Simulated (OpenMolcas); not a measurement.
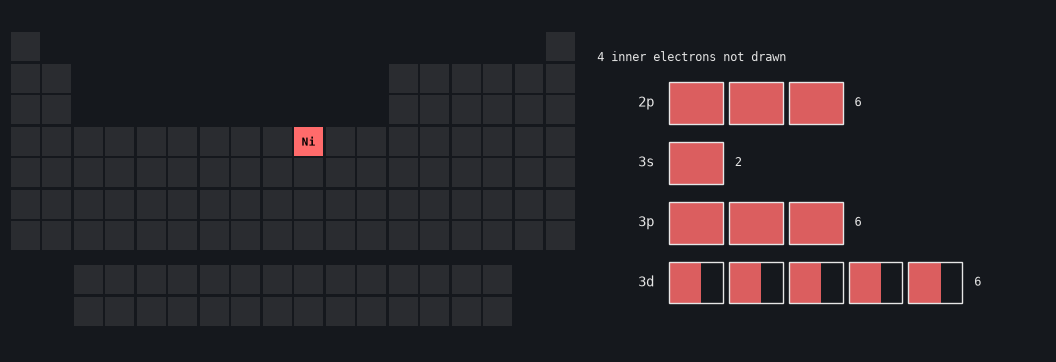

**Figure 1.** Left, the place of nickel in the periodic table; right, the outer shells of the leading configuration of the lowest level: a box for each of the 2l + 1 orbitals, shaded by the share of the shell that is filled, with the electron count at the right.

# Multiconfigurational calculation for Ni⁴⁺ (part 1 of 2)

System: Ni⁴⁺, among 6 point charges of −1.3 e at 2.14 Å, octahedron (Oh), whose field is part of the energies.
Method: state-averaged CASSCF, active space 6 electrons in the shell 3d, basis ANO-RCC-VDZP, DKH2 scalar Hamiltonian, spin-orbit coupling by RASSI with atomic mean-field integrals (OpenMolcas).

### Summary

| quantity | value |
| --- | --- |
| outcome | converged |
| energy of the lowest spin-free term | −1522.71883 hartree |
| energy of the lowest spin-orbit level | −1522.72262 hartree |
| largest spread among components of a term | 0.0 cm⁻¹ |
| hardware | 1 thread of Arm Neoverse V1, 24 GiB of memory available, shared host |
| wall time | 26 s |
| peak memory | 0.35 GiB |

### Notes

Without dynamic correlation the splittings between terms come out too large, often by 20 to 50 %. To bear in mind: point charges lack covalency, field too small at true ligand charges; small active space favours high spin, ground spin may be wrong.

### Input file
```
&GATEWAY
Coord
1

Ni 0.0 0.0 0.0
Basis=ANO-RCC-VDZP
Group=XYZ
NoMove
AngMom=0.0 0.0 0.0
AMFI
XField
3 Angstrom 0
2.140000 0.000000 0.000000 -1.300000
0.000000 2.140000 0.000000 -1.300000
0.000000 0.000000 2.140000 -1.300000
&SEWARD
&RASSCF
FileOrb=start.orb
Symmetry=1
Spin=5
nActEl=6 0 0
Inactive=3 6
Ras2=5 0
CIRoot=5 5 1
SDav=5
CIMx=300
Iter=120 100
PrWF=0.3
OrbListing=Nothing
MaxOrb=0
>>> COPY $Project.JobIph JOB001
&RASSCF
FileOrb=start.orb
Symmetry=1
Spin=3
nActEl=6 0 0
Inactive=3 6
Ras2=5 0
CIRoot=45 45 1
SDav=45
CIMx=300
Iter=120 100
PrWF=0.3
OrbListing=Nothing
MaxOrb=0
>>> COPY $Project.JobIph JOB002
&RASSCF
FileOrb=start.orb
Symmetry=1
Spin=1
nActEl=6 0 0
Inactive=3 6
Ras2=5 0
CIRoot=50 50 1
SDav=50
CIMx=300
Iter=120 100
PrWF=0.3
OrbListing=Nothing
MaxOrb=0
>>> COPY $Project.JobIph JOB003
&RASSI
NrOfJobIphs=3 5 45 50
1 2 3 4 5
1 2 3 4 5 6 7 8 9 10 11 12 13 14 15 16 17 18 19 20 21 22 23 24 25 26 27
28 29 30 31 32 33 34 35 36 37 38 39 40 41 42 43 44 45
1 2 3 4 5 6 7 8 9 10 11 12 13 14 15 16 17 18 19 20 21 22 23 24 25 26 27
28 29 30 31 32 33 34 35 36 37 38 39 40 41 42 43 44 45 46 47 48 49 50
IphNames
JOB001
JOB002
JOB003
EJob
SpinOrbit
DIPRint=1.0
SOCoupling=1000.0
Subsets=2
Property=9
'ANGMOM' 1 'ANGMOM' 2 'ANGMOM' 3 'MLTPL  1' 1 'MLTPL  1' 2 'MLTPL  1' 3
'AMFI' 1 'AMFI' 2 'AMFI' 3
SOProperty=3
'ANGMOM' 1 'ANGMOM' 2 'ANGMOM' 3
```

The file start.orb holds starting orbitals from an earlier step. A driver script formed the levels outside the program, from RASSI's spin-orbit matrix and the active-space energies, averaged over the components of each term or state.

Command:
```bash
OMP_NUM_THREADS=1 MOLCAS_MEM=1689 MOLCAS_PROJECT=a pymolcas a.inp > a.log  # once for each step of the input, in one work folder
```

### The program's output (extracts)
```
--- SEWARD ---
Basis set label: NI.ANO-RCC...5S4P2D1F.

      Electronic valence basis set:
      ------------------
      Associated Effective Charge  28.000000 au
      Associated Actual Charge     28.000000 au
      Nuclear Model: Point charge

      Shell  nPrim  nBasis  Cartesian Spherical Contaminant
         s      21       5        X
         p      15       4        X
         d      10       2                 X
         f       6       1                 X
                  Relativistic Douglas-Kroll-Hess integrals:
                    - DKH order of Hamiltonian: 2
                    - DKH order of Properties : 0
                  Atomic mean-field integrals
--- RASSCF ---
Wave function specifications:
      -----------------------------

      Number of closed shell electrons          18
      Number of electrons in active shells       6
      Max number of holes in RAS1 space          0
      Max nr of electrons in RAS3 space          0
      Number of inactive orbitals                9
      Number of active orbitals                  5
      Number of secondary orbitals              20
      Spin quantum number                      2.0
      State symmetry                             1
Orbital specifications:
      -----------------------

      Symmetry species                           1   2
                                                ag  au
      Frozen orbitals                            0   0
      Inactive orbitals                          3   6
      Active orbitals                            5   0
      RAS1 orbitals                              0   0
      RAS2 orbitals                              5   0
      RAS3 orbitals                              0   0
      Secondary orbitals                         7  13
      Deleted orbitals                           0   0
      Number of basis functions                 15  19
      Number of CSFs                             5
      Number of root(s) required                 5
      Iter CI   SX   CI       RASSCF       Energy    max ROT     max BLB   max BLB  Level Ln srch  Step   QN
          iter iter root      energy       change     param      element    value   shift minimum  type update
 Nr of preliminary CI iterations:   1
      Total energies have been shifted. Add                -1000.00 au
        1   1    6    0  -521.82065541    0.00E+00  -2.07E-01*   8  15 1  8.65E-01*  0.00   0.00    SX    NO
        2   1    5    0  -522.67004655   -8.49E-01*  3.67E-02    5  11 2  4.08E-01*  0.00   0.00    SX    NO
        3   1    5    0  -522.70614912   -3.61E-02* -3.20E-02    4  10 2 -9.72E-02*  0.00   0.00    SX    NO
        4   1    4    0  -522.71340302   -7.25E-03*  1.71E-02    5  11 2  7.34E-02*  0.00   0.00    SX    NO
        5   1    4    0  -522.71560538   -2.20E-03*  6.31E-03    6  12 2 -4.06E-02*  0.00   0.63    QN   YES
        6   1    4    0  -522.71680829   -1.20E-03*  2.79E-04    4  11 1  1.10E-03*  0.00   1.04    QN   YES
        7   1    3    0  -522.71680997   -1.68E-06* -3.87E-06    6  12 2  5.35E-05   0.00   1.00    QN   YES
        8   1    2    0  -522.71680997   -1.17E-09  -5.40E-07    6  12 2  6.53E-06   0.00   1.14    QN   YES
      Convergence after  8 iterations
        9   1    2    0  -522.71680997   -2.00E-11  -5.40E-07    3   9 1 -9.34E-08   0.00   1.14    QN   YES
      Natural orbitals and occupation numbers for root  1
      sym 1:   1.000000   2.000000   1.000000   1.000000   1.000000
      Natural orbitals and occupation numbers for root  2
      sym 1:   1.000000   1.000000   1.000000   2.000000   1.000000
      Natural orbitals and occupation numbers for root  3
      sym 1:   1.000000   1.000000   1.000000   1.000000   2.000000
::    RASSCF root number  1 Total energy:  -1522.71882809
::    RASSCF root number  2 Total energy:  -1522.71882809
::    RASSCF root number  3 Total energy:  -1522.71882809
::    RASSCF root number  4 Total energy:  -1522.71378281
::    RASSCF root number  5 Total energy:  -1522.71378281
--- RASSCF ---
Wave function specifications:
      -----------------------------

      Number of closed shell electrons          18
      Number of electrons in active shells       6
      Max number of holes in RAS1 space          0
      Max nr of electrons in RAS3 space          0
      Number of inactive orbitals                9
      Number of active orbitals                  5
      Number of secondary orbitals              20
      Spin quantum number                      1.0
      State symmetry                             1
Orbital specifications:
      -----------------------

      Symmetry species                           1   2
                                                ag  au
      Frozen orbitals                            0   0
      Inactive orbitals                          3   6
      Active orbitals                            5   0
      RAS1 orbitals                              0   0
      RAS2 orbitals                              5   0
      RAS3 orbitals                              0   0
      Secondary orbitals                         7  13
      Deleted orbitals                           0   0
      Number of basis functions                 15  19
      Number of CSFs                            45
      Number of root(s) required                45
      Iter CI   SX   CI       RASSCF       Energy    max ROT     max BLB   max BLB  Level Ln srch  Step   QN
          iter iter root      energy       change     param      element    value   shift minimum  type update
 Nr of preliminary CI iterations:   1
      Total energies have been shifted. Add                -1000.00 au
        1   1    3    0  -522.51321929    0.00E+00  -8.75E-03    6  13 1 -2.39E-02*  0.00   0.00    SX    NO
        2   1    4    0  -522.51385321   -6.34E-04*  3.49E-03    6  12 2 -1.88E-02*  0.00   0.00    SX    NO
        3   1    4    0  -522.51397002   -1.17E-04*  2.28E-03    6  12 2  8.85E-03*  0.00   0.00    SX    NO
        4   1    4    0  -522.51400907   -3.90E-05*  1.33E-03    6  12 2 -5.53E-03*  0.00   0.00    SX    NO
        5   1    4    0  -522.51402285   -1.38E-05* -4.94E-04    6  12 2  3.25E-03*  0.00   0.63    QN   YES
        6   1    2    0  -522.51403032   -7.47E-06*  1.02E-06    6  13 1 -4.15E-06   0.00   1.00    QN   YES
        7   1    2    0  -522.51403032   -2.14E-11  -2.79E-08    6  12 2 -2.46E-07   0.00   1.02    QN   YES
      Convergence after  7 iterations
        8   1    2    0  -522.51403032    4.55E-13  -2.79E-08    6  12 2 -3.61E-08   0.00   1.02    QN   YES
      Natural orbitals and occupation numbers for root  1
      sym 1:   1.378468   1.464414   0.692501   1.003833   1.460783
      Natural orbitals and occupation numbers for root  2
      sym 1:   1.378008   1.460908   1.464598   0.690767   1.005720
      Natural orbitals and occupation numbers for root  3
      sym 1:   1.463171   1.463776   0.681899   1.015408   1.375746
::    RASSCF root number  1 Total energy:  -1522.58729000
::    RASSCF root number  2 Total energy:  -1522.58729000
::    RASSCF root number  3 Total energy:  -1522.58729000
::    RASSCF root number  4 Total energy:  -1522.58597476
::    RASSCF root number  5 Total energy:  -1522.58597476
::    RASSCF root number  6 Total energy:  -1522.58597476
::    RASSCF root number  7 Total energy:  -1522.58280674
::    RASSCF root number  8 Total energy:  -1522.58280674
::    RASSCF root number  9 Total energy:  -1522.58280674
::    RASSCF root number 10 Total energy:  -1522.58279098
::    RASSCF root number 11 Total energy:  -1522.58279098
::    RASSCF root number 12 Total energy:  -1522.57016825
::    RASSCF root number 13 Total energy:  -1522.57016825
::    RASSCF root number 14 Total energy:  -1522.57016825
::    RASSCF root number 15 Total energy:  -1522.56453399
::    RASSCF root number 16 Total energy:  -1522.56453399
::    RASSCF root number 17 Total energy:  -1522.56453399
::    RASSCF root number 18 Total energy:  -1522.56404470
::    RASSCF root number 19 Total energy:  -1522.56404470
::    RASSCF root number 20 Total energy:  -1522.56404470
::    RASSCF root number 21 Total energy:  -1522.56327246
::    RASSCF root number 22 Total energy:  -1522.55208388
::    RASSCF root number 23 Total energy:  -1522.55208388
::    RASSCF root number 24 Total energy:  -1522.55208388
::    RASSCF root number 25 Total energy:  -1522.54944462
::    RASSCF root number 26 Total energy:  -1522.54944462
::    RASSCF root number 27 Total energy:  -1522.54808897
::    RASSCF root number 28 Total energy:  -1522.54808897
::    RASSCF root number 29 Total energy:  -1522.54808897
::    RASSCF root number 30 Total energy:  -1522.54725143
--- RASSCF ---
Wave function specifications:
      -----------------------------

      Number of closed shell electrons          18
      Number of electrons in active shells       6
      Max number of holes in RAS1 space          0
      Max nr of electrons in RAS3 space          0
      Number of inactive orbitals                9
      Number of active orbitals                  5
      Number of secondary orbitals              20
      Spin quantum number                      0.0
      State symmetry                             1
Orbital specifications:
      -----------------------

      Symmetry species                           1   2
                                                ag  au
      Frozen orbitals                            0   0
      Inactive orbitals                          3   6
      Active orbitals                            5   0
      RAS1 orbitals                              0   0
      RAS2 orbitals                              5   0
      RAS3 orbitals                              0   0
      Secondary orbitals                         7  13
      Deleted orbitals                           0   0
      Number of basis functions                 15  19
      Number of CSFs                            50
      Number of root(s) required                50
      Iter CI   SX   CI       RASSCF       Energy    max ROT     max BLB   max BLB  Level Ln srch  Step   QN
          iter iter root      energy       change     param      element    value   shift minimum  type update
 Nr of preliminary CI iterations:   1
      Total energies have been shifted. Add                -1000.00 au
        1   1    3    0  -522.41304623    0.00E+00   3.51E-03    4  14 1 -9.32E-03*  0.00   0.00    SX    NO
        2   1    4    0  -522.41320475   -1.59E-04* -1.42E-03    4  11 2 -9.10E-03*  0.00   0.00    SX    NO
        3   1    4    0  -522.41323396   -2.92E-05*  9.27E-04    4  11 2  4.29E-03*  0.00   0.00    SX    NO
        4   1    4    0  -522.41324381   -9.85E-06*  5.40E-04    4  11 2 -2.70E-03*  0.00   0.00    SX    NO
        5   1    4    0  -522.41324729   -3.48E-06*  2.02E-04    4  11 2  1.58E-03*  0.00   0.63    QN   YES
        6   1    2    0  -522.41324920   -1.90E-06*  2.81E-07    4  14 1 -1.03E-06   0.00   1.00    QN   YES
        7   1    2    0  -522.41324920   -2.50E-12  -1.58E-08    4  11 2 -1.57E-07   0.00   1.05    QN   YES
      Convergence after  7 iterations
        8   1    2    0  -522.41324920    2.05E-12  -1.58E-08    4  11 2 -1.45E-08   0.00   1.05    QN   YES
      Natural orbitals and occupation numbers for root  1
      sym 1:   1.701685   1.701685   0.447472   0.447472   1.701685
      Natural orbitals and occupation numbers for root  2
      sym 1:   0.962173   1.681957   0.482474   1.081071   1.792325
      Natural orbitals and occupation numbers for root  3
      sym 1:   1.778321   1.711186   1.065000   0.465521   0.979972
::    RASSCF root number  1 Total energy:  -1522.52363929
::    RASSCF root number  2 Total energy:  -1522.52200066
::    RASSCF root number  3 Total energy:  -1522.52200066
::    RASSCF root number  4 Total energy:  -1522.52200066
::    RASSCF root number  5 Total energy:  -1522.52037370
::    RASSCF root number  6 Total energy:  -1522.52037370
::    RASSCF root number  7 Total energy:  -1522.52037370
::    RASSCF root number  8 Total energy:  -1522.51683662
::    RASSCF root number  9 Total energy:  -1522.51610321
::    RASSCF root number 10 Total energy:  -1522.51610321
::    RASSCF root number 11 Total energy:  -1522.51608593
::    RASSCF root number 12 Total energy:  -1522.51608593
::    RASSCF root number 13 Total energy:  -1522.51608593
::    RASSCF root number 14 Total energy:  -1522.51021495
::    RASSCF root number 15 Total energy:  -1522.50880485
::    RASSCF root number 16 Total energy:  -1522.50880485
::    RASSCF root number 17 Total energy:  -1522.50880485
::    RASSCF root number 18 Total energy:  -1522.50780108
::    RASSCF root number 19 Total energy:  -1522.50780108
::    RASSCF root number 20 Total energy:  -1522.50416450
::    RASSCF root number 21 Total energy:  -1522.50416450
::    RASSCF root number 22 Total energy:  -1522.50416450
::    RASSCF root number 23 Total energy:  -1522.47283250
::    RASSCF root number 24 Total energy:  -1522.45787635
::    RASSCF root number 25 Total energy:  -1522.45787635
::    RASSCF root number 26 Total energy:  -1522.45787635
::    RASSCF root number 27 Total energy:  -1522.45328749
::    RASSCF root number 28 Total energy:  -1522.45328749
::    RASSCF root number 29 Total energy:  -1522.41573604
::    RASSCF root number 30 Total energy:  -1522.41495972
```

(Continued in part 2.)
